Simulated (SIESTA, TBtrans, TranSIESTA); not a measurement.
# point contact of two Ir(111) tips, apexes (Ir and Ir) 2.74 Å apart as built, 3 x 3 cell (relaxed at zero bias, lead layers held): electron transport, part 4 of 4

The experiment to be met: low-temperature conductance histograms of Rh, Pd, Ir and Pt show a single peak, centred between 1.5 and 2.5 G0, taken as a one-atom contact (Quantum properties of atomic-sized conductors (review, 2002), arXiv cond-mat/0208239). Aim: how much does the transmission of point contact of two Ir(111) tips, apexes (Ir and Ir) 2.74 Å apart as built, 3 x 3 cell (relaxed at zero bias, lead layers held) hang on the level of theory, and what does each level cost? The current runs along the third cell vector; the first and last atoms are layers of the leads.

SIESTA 5.4.2, TBtrans 5.4.2 and TranSIESTA 5.4.2; PBE, numerical atomic orbitals (SZP), PseudoDojo norm-conserving files converted to PSML; other levels are named step by step (the session's first sound run).

So far, conductance (G₀): step 5 (transmission at zero bias, case PBE, SZP, periodic) 0.871; step 7 (case basis SZ) 0.112; step 9 (case basis DZP) 0.836; step 11 (LDA PseudoDojo norm-conserving, case functional LDA) 0.853; step 12 (case transverse k mesh 1×1) 1.05.

**14. T(E) at 0 V**

This step: PBE, numerical atomic orbitals (SZP), PseudoDojo norm-conserving files converted to PSML; open system by non-equilibrium Green functions (TBtrans 5.4.2).

The input, TBT.fdf:

```
TS.Voltage 0 eV
%block TBT.k
  4 0 0 0.0
  0 4 0 0.0
  0 0 1 0.0
%endblock TBT.k
%block TBT.Contour.line
  from -1.02 eV to 1.02 eV
  delta 0.04 eV
  method mid-rule
%endblock TBT.Contour.line
TBT.T.Bulk true
TBT.DOS.Gf true
TBT.T.Eig 5
TBT.Elecs.Eta 0.0001 eV
%include DEV.fdf
```

The run is started by

```bash
$ OMP_NUM_THREADS=1 mpirun -n 8 tbtrans TBT.fdf > open.tbt0.out
```

Output:

```text
[set-up: chosen lines alone; mixer, timer, moment and ruler lines and repeats of a warning are left out throughout]
                           *  WELCOME TO TBtrans  *
reinit: Reading from file TBT.fdf
reinit: System Label: DEV
tbt: Number of transport k-points = 10
tbt: Electronic temperature (reference)             =  300.0000 K
tbt: No applied bias
tbt:           >> Electrodes <<
tbt: >> Left
tbt:   Chemical shift                               =    0.000000 eV
tbt:   Electronic temperature                       =  300.000000 K
tbt:   Electrode self-energy imaginary Eta          =  0.1000E-03 eV
tbt: >> Right
tbt:   Chemical shift                               =    0.000000 eV
tbt:   Electronic temperature                       =  300.000000 K
tbt:   Electrode self-energy imaginary Eta          =  0.1000E-03 eV
ts:              >> TBtrans contour <<
 Left principal cell is perfect!
 Right principal cell is perfect!
Region (17): [A]-device
  [ 28 -- 44 ]
  [ 1 -- 27 ]
  [ 28 -- 32 ]
  [ 45 -- 71 ]
  [ 32 -- 44 ]
Region (2): [TRI] device region
tbt: [memory] sum of electrode and sparse: 36.599 MB
tbt: Estimated file size of DEV.TBT.nc: 1.822 MB
[...]
Currents (ensure entire Fermi function window):
Left -> Right, V [V] / I [A]:  0.00000     V /  0.00000     A
Left -> Right, V [V] / P [W]:  0.00000     V /  0.00000     W
```

Wall time 8.5 min (8 MPI ranks of Arm Neoverse N1, shared host); peak memory 0.87 GiB.

The run finished with changed settings (negf = true); it serves as a test.

The cycle met its tolerances with 11 electrons missing, so this case is not a sound solution and its transmission is not used. The charge balance is the check that shows it.

Side by side:

```
                       quantity  this run  sound run  difference
transmission at the Fermi level   0.51093    0.86148      -0.351
               conductance (G₀)   0.47616    0.87139      -0.395
```

The two runs differ clearly in the conductance: 0.476 G₀ against 0.871 G₀.

**15. Levels compared**

This step: transmission of one junction over levels of basis, functional and code, with cost (SIESTA post-processed).

The levels are set side by side. They share one geometry, unless a row names other leads, so they differ by the settings that each row names.

Times from shared hosts; unsound rungs are left out. Ladder, by row:

```
                level  program  T at E_F, sum over listed spins  conductance (G0)  r.m.s. of T(E) from the first row  core-minutes, all zero-bias steps
   PBE, SZP, periodic  TBtrans                           0.8615            0.8714                                  0                                204
             basis SZ  TBtrans                           0.1289            0.1117                              1.095                              91.91
            basis DZP  TBtrans                             0.84            0.8358                             0.1755                              527.2
       functional LDA  TBtrans                           0.8395             0.853                            0.09345                                197
transverse k mesh 1×1  TBtrans                            1.014             1.054                             0.2984                              146.2
```

1e-10 stands for smaller values and for energies where a level's lead has no channel. The transmission by energy, zero at the Fermi level:

```
energy (eV)  PBE, SZP, periodic  basis SZ  basis DZP  functional LDA  transverse k mesh 1×1
     -1.000               0.378     0.453      0.367           0.402                 0.0293
     -0.800               0.494     0.218      0.484           0.498                 0.0648
     -0.600               0.519     0.116      0.488           0.546                  0.766
     -0.400               0.858    0.0789      0.826           0.922                   1.17
     -0.200               0.919    0.0678      0.790           0.903                  0.963
      0.000               0.861     0.129      0.840           0.840                   1.01
      0.200                1.16     0.343       1.07            1.17                   1.31
      0.360                1.31     0.795       1.35            1.33                   1.25
      0.400                1.42     0.769       1.57            1.47                   1.32
      0.600                2.43     0.198       2.30            2.42                   2.88
      0.640                2.47     0.178       2.30            2.42                   2.59
      0.800                1.94    0.0640       1.37            1.62                   1.75
      1.000                1.18    0.0491       1.11            1.10                   1.31
```

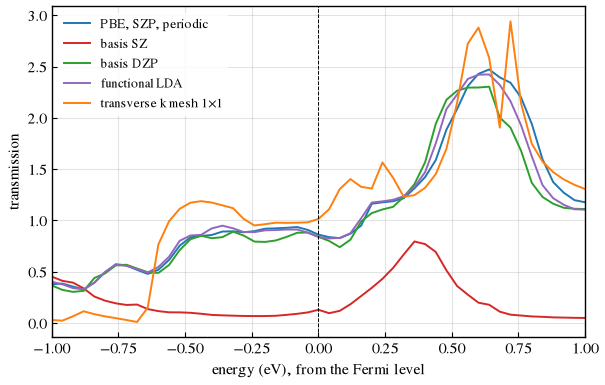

Transmission against energy.

**16. Outcome**

* conductance, PBE, SZP, periodic: 0.871 G₀
* conductance, basis SZ: 0.112 G₀
* conductance, basis DZP: 0.836 G₀
* conductance, functional LDA: 0.853 G₀
* conductance, transverse k mesh 1×1: 1.05 G₀
* largest force component left on a free atom in the relaxation shown, at its settings: 0.0344 eV/Å

In words: With T(E) at one k-point, a test of sampling and no level, the conductance is 1.05 G0. The conductance is 0.836 G0 by basis DZP and spans 0.112 (basis SZ) to 0.871 G0 (PBE, SZP, periodic) over the 4 levels of the ladder counted here; side tests aren't counted. So the choice decides the result. Against the experiment, the case PBE, SZP, periodic gives 0.871 G0, which is lower; 0 of the 5 cases fall between 1.5 and 2.5 G0. A histogram averages over many geometries, of which this is one. Among rungs that give a conductance the cost spans 92 to 527 core-minutes on shared hosts, where costs within about 30 % count as alike and the number of cycles enters too; among the ladder's rungs the cheapest within 10 % of the conductance by PBE, SZP, periodic is functional LDA or PBE, SZP, periodic, a match at the Fermi level that need not hold over the whole curve. The lower face lies in the electrode layer itself, so the junction's own Hamiltonian is kept there and the leads enter by their self-energies alone. In the case basis SZ T(E) doesn't run one way near the Fermi level; it lies from 0.089 to 0.13 within 0.08 eV. T(E) is not on one transverse mesh throughout (4×4 and 1×1), so differences between cases hold the meshes' errors too. After the relaxation the apexes stand 3.43 Å apart. Spin-orbit coupling is left out. Of the session's 20 records, 6 are not shown: repeated electrode runs and relaxations, cycles of the same form as earlier ones, some side tests of settings, or summaries that rest on unsound runs.

[Logs are printed without paths, hosts, clocks, repeated set-up lines and the standing remarks that a program may print on its own settings, such as how far it seeks lower states.]

[Hosts, paths, dates, database ids (printed as entryN), source tags and the programs' standing remarks are cut or masked in the printed files.]

[The hand estimate by Mott's formula is printed only where it lies within 25 % of the full integral.]
